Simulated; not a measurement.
Ca₃PbO: single-point calculation

- system: Ca₃PbO (5 atoms in the cell)
- method: DFT PBE+D3(BJ), scalar-relativistic, plane waves, PAW, no spin polarisation

The structure derives from an entry of the Crystallography Open Database. Figures and captions count atoms from 1; the log counts them from 0 in places.

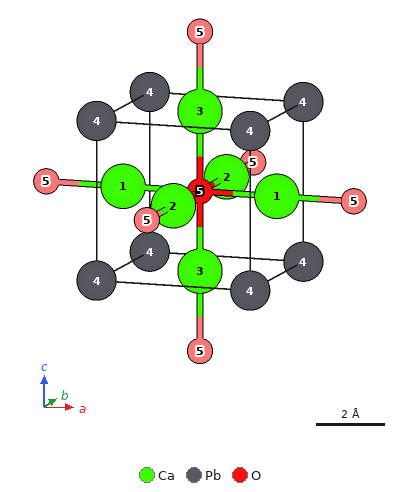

**Figure 1.** The structure as given in the input (ball-and-stick view of the cell of the calculation, seen slightly off an axis; neighbours outside the cell are drawn fainter; atoms are numbered from 1 in the order of the input).

## The input
```yaml
crystal:
  lattice:
    - [4.847, 0.0, 0.0]
    - [0.0, 4.847, 0.0]
    - [0.0, 0.0, 4.847]
  atoms:
    - { symbol: Ca, position: [0.0, 0.5, 0.5] }
    - { symbol: Ca, position: [0.5, 0.0, 0.5] }
    - { symbol: Ca, position: [0.5, 0.5, 0.0] }
    - { symbol: Pb, position: [0.0, 0.0, 0.0] }
    - { symbol: O, position: [0.5, 0.5, 0.5] }
basis:
  ecutwfc: 420
kpoints:
  mp_grid: { grid: [4, 4, 4] }
hamiltonian:
  xc: pbe
  dispersion: d3bj
scf:
  occupations: { method: gaussian, width: 0.1 }
output:
  forces: true
  stress: true
  eigenvalues: true
```

Hardware: 2 threads of Intel Xeon @ 2.90GHz (Ice Lake), 16 GiB of memory available, shared host.

Command:
```bash
dft run input.yaml --threads 2 --pin off --max-ram 5120MiB --backend cpu --events-out ev --progress --plain --runs-dir out
```

## The program's output
```
Engine: dft, x86_64-unknown-linux-gnu
Pseudopotentials: kind: paw
Pseudopotential: Ca, paw, valence charge 10, recommended cutoff 420 eV (normal), Ca.paw
Pseudopotential: Pb, paw, valence charge 14, recommended cutoff 420 eV (normal), Pb.paw
Pseudopotential: O, paw, valence charge 6, recommended cutoff 420 eV (normal), O.paw
Functional definition: PBE
  parameter kappa = 0.804
  parameter beta = 0.06672455060314922
  exchange = pbe_x(kappa = kappa, mu = beta*pi^2/3)
  correlation = pbe_c(beta = beta)
Crystal: 5 atoms, lattice volume = 113.873 Å³
Basis set: ecut = 420 eV, 2205 PW (Γ), exchange–correlation on 72×72×72 points (8 copies of the dense FFT grid, shifted against one another)
Bands: 30, of which v1, the nominal top of the filled ones, is band 25 counted from 1 (24 counted from 0)
Symmetry: 48 space group operations
Space group: Pm-3m (ITA 221), of the structure as read, at distance tolerance 4.8e-5 Å
k-points: 10 of 64
Non-local potential: Ca, projectors of the file, l = 0: 3, l = 1: 2, l = 2: 2
Non-local potential: Pb, projectors of the file, l = 0: 2, l = 1: 2, l = 2: 2, l = 3: 2
Non-local potential: O, projectors of the file, l = 0: 2, l = 1: 2, l = 2: 1
PAW form: soft (Blöchl's): semilocal exchange-correlation on the pseudo side does not see the compensation charge
PAW one-centre angular grid: Ca, 110 points (default); XC on 64 Gauss nodes
PAW one-centre angular grid: Pb, 590 points (default); XC on 64 Gauss nodes
PAW one-centre angular grid: O, 110 points (default); XC on 64 Gauss nodes
Initial density: superposition of atomic densities (neutral atoms: chi_scale 0, normalization atom), corrected by the library's trained network
Initial wavefunctions: pseudopotential atomic-orbital guess
Functional: x = pbe(κ = 0.804, μ = 0.2195149727645171), c = pbe(β = 0.06672455060314922)
SCF iter   1: F=—  HF=-17931.294465 eV  |F-HF|=—  |Δ(HF+E_count)|=         —  Δρ=9.73e-4  dr2=1.21e-3  ethr=1.77e-3  ⟨swp⟩=8.8  Hψ=1499  notcnv=0
preconditioner: auto → Kerker (q_TF=auto, 2.379 Å⁻¹)  [metal: Δε(μ)=0.085 eV  Ē_g=16.671 eV  σ=0.100 eV  W_gap=0.42  n_scr=26 (ndim 8)  ℏωp=23.0 eV  f_vac=0.000  D(μ)=0.73/eV (n_scr^D=0)]
SCF iter   2: F=—  HF=-17931.295992 eV  |F-HF|=—  |Δ(HF+E_count)|=   1.53e-3  Δρ=5.97e-4  dr2=4.69e-4  ethr=2.42e-6  ⟨swp⟩=2.8  Hψ=726  notcnv=0  defer=1
SCF iter   3: F=—  HF=-17931.296033 eV  |F-HF|=—  |Δ(HF+E_count)|=   4.06e-5  Δρ=3.32e-4  dr2=1.83e-4  ethr=9.38e-7  ⟨swp⟩=2.0  Hψ=392  notcnv=0  defer=1
SCF iter   4: F=—  HF=-17931.296064 eV  |F-HF|=—  |Δ(HF+E_count)|=   3.19e-5  Δρ=1.23e-4  dr2=3.66e-5  ethr=3.66e-7  ⟨swp⟩=1.6  Hψ=309  notcnv=0  defer=1
SCF iter   5: F=—  HF=-17931.296127 eV  |F-HF|=—  |Δ(HF+E_count)|=   6.23e-5  Δρ=4.94e-5  dr2=5.95e-6  ethr=7.32e-8  ⟨swp⟩=2.1  Hψ=484  notcnv=0  defer=1
SCF iter   6: F=—  HF=-17931.296126 eV  |F-HF|=—  |Δ(HF+E_count)|=   1.10e-6  Δρ=2.00e-5  dr2=1.15e-6  ethr=1.19e-8  ⟨swp⟩=2.0  Hψ=324  notcnv=0  defer=1
SCF iter   7: F=-17931.296125 eV  HF=-17931.296125 eV  |F-HF|=1.56e-8  |Δ(HF+E_count)|=   2.70e-7  Δρ=3.82e-6  dr2=3.45e-8  ethr=2.00e-10  ⟨swp⟩=7.6  Hψ=1427  notcnv=0
SCF 1 converged in 7 iterations: F = -17931.296125 eV  dr2 = 3.45e-8
  greatest PAW one-centre occupation: 0.995 electrons in one spin orbital (limit 2), on the Ca atom at site 1 (counted from 0), in its partial waves of l = 0
SCF converged after 7 iterations
Free energy (F): -17931.296125 eV
Harris-Foulkes:  -17931.296125 eV  (|F-HF|=1.56e-8)
Internal energy: -17931.292573 eV  (E = F + TS)
E sigma→0 (E₀):  -17931.294349 eV
Entropy (-TS):   -0.003553 eV (-0.711 meV/atom)
Fermi energy:    9.824213 eV
--- Per-component energies (eV) ---
  E_band       = -420.222699
  E_kinetic    = 1305.990182
  E_local      = -3466.255916  (includes V_loc(G=0)·N_el)
  E_nonlocal   = 588.029588
  E_hartree    = 1234.014391
  E_xc         = -708.430784
  E_vxc        = -743.633906  (∫ρ·V_xc dr)
  E_paw        = -13143.427599  (= ΣΔE_a)
  E_vpaw       = -572.383118  (= ΣTr[D̂ρ^β])
  E_aug_tail   = 0.002452  (compensation charges beyond the density's cutoff)
  E_ewald      = -3739.591403
  E_disp       = -1.623483  (pairwise vdW)
  E_smearing   = -0.003553  (= −TS)
  E_closure    = -0.000000  (closes the sum)
  Σ components = -17931.296125   (vs F -17931.296125, Δ=0.00e0)
--- Forces (eV/Å), atoms counted from 1 ---
  atom   1  Ca     0.00000000    -0.00000000     0.00000000
  atom   2  Ca     0.00000000    -0.00000000    -0.00000000
  atom   3  Ca     0.00000000     0.00000000    -0.00000000
  atom   4  Pb    -0.00000000    -0.00000000    -0.00000000
  atom   5  O      0.00000000    -0.00000000    -0.00000000
  max |Σ_I F_I| component: 1.34e-28 eV/Å
--- Stress (GPa, compression-positive) ---
       -1.557707      -0.000000       0.000000
       -0.000000      -1.557707       0.000000
        0.000000       0.000000      -1.557707
  P = ⅓ Tr σ = -1.5577 GPa (-15.577 kbar)
--- Band table (eV; the first three rows and the last of 10) ---
  k-point 0: bands = ["-31.7335", "-31.6523", "-31.6523", "-12.9394", "-12.9394", "-12.9394", "-12.7110", "-12.7110", "-12.7110", "-12.5778", "-12.5778", "-12.5778", "-9.0887", "-6.4632", "-6.4632", "-6.4632", "-6.4567", "-6.4567", "0.9480", "5.5920", "5.5920", "5.5920", "9.7461", "9.7461", "9.8379", "9.8379", "9.8379", "10.5105", "10.5105", "10.5105"]
  k-point 1: bands = ["-31.7231", "-31.6624", "-31.6522", "-12.9311", "-12.9105", "-12.9105", "-12.7225", "-12.7225", "-12.7159", "-12.6792", "-12.5970", "-12.5970", "-8.9181", "-6.4629", "-6.4591", "-6.4591", "-6.4528", "-6.4489", "1.1518", "5.1718", "5.5435", "5.5435", "7.5442", "9.1899", "9.1899", "10.1695", "10.6738", "10.6962", "11.5549", "11.5549"]
  k-point 2: bands = ["-31.7063", "-31.6787", "-31.6521", "-12.9044", "-12.8717", "-12.8717", "-12.7929", "-12.7445", "-12.7445", "-12.7209", "-12.6158", "-12.6158", "-8.7511", "-6.4626", "-6.4550", "-6.4550", "-6.4490", "-6.4410", "1.3881", "4.8204", "5.4968", "5.4968", "6.4555", "8.8721", "8.8721", "10.8201", "10.8930", "11.8853", "11.9260", "12.5019"]
  k-point 9: bands = ["-31.6782", "-31.6782", "-31.6782", "-13.4695", "-12.9026", "-12.9026", "-12.9026", "-12.5977", "-12.5977", "-12.5977", "-12.5547", "-12.5547", "-8.2093", "-6.4684", "-6.4684", "-6.4684", "-6.4340", "-6.4340", "1.6828", "4.4582", "4.4582", "4.4582", "8.0882", "8.0882", "8.0882", "10.7659", "10.7659", "10.7659", "12.2904", "12.2904"]
```

## Results in brief

```json
{"quantity": "outcome", "value": "converged"}
{"quantity": "space group (tolerance 0.01 Å)", "value": "Pm-3m (221)"}
{"quantity": "electrons treated", "value": "50"}
{"quantity": "free energy", "value": "−17931.2961 eV"}
{"quantity": "Fermi energy", "value": "9.824 eV"}
{"quantity": "gap on the k-point mesh", "value": "none (metallic)"}
{"quantity": "pressure", "value": "−1.56 GPa"}
{"quantity": "largest force (length of the vector)", "value": "under 0.001 eV/Å"}
{"quantity": "wall time", "value": "1.3 s (CPU time 2.4 s)"}
{"quantity": "peak memory", "value": "0.43 GiB"}
```

Spin–orbit coupling is left out, which matters for Pb.
